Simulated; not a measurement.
# GaCuSe₂: electron bands

GaCuSe₂ (space group I4̄2d, No. 122), a = 5.619 Å and c = 11.026 Å. These bands were calculated with the PBEsol functional and spin–orbit coupling (a plane-wave cutoff of 420 eV and 8 × 8 × 8 k-points). Zero is the top of the valence band.

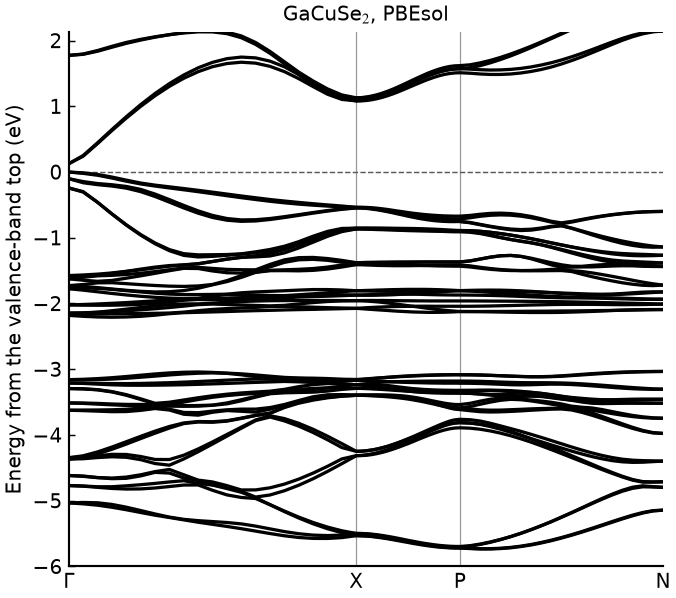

## Read from the plot

1. Where on the path is the highest filled state?
2. Where does the lowest empty state lie?
3. Is the gap on this path direct, and how large is it?

## Answers

1. At Γ.
2. At Γ.
3. Direct, 0.13 eV.

PBEsol as a rule gives too small a gap, so the measured one is probably larger.

The run (SCF and bands, PBEsol, spin-orbit, GaCuSe2, 8 atoms, k-mesh 8×8×8, cutoff 420 eV) took 5.4 min on 4 threads of AMD EPYC 7R43 (Zen 3), shared host.
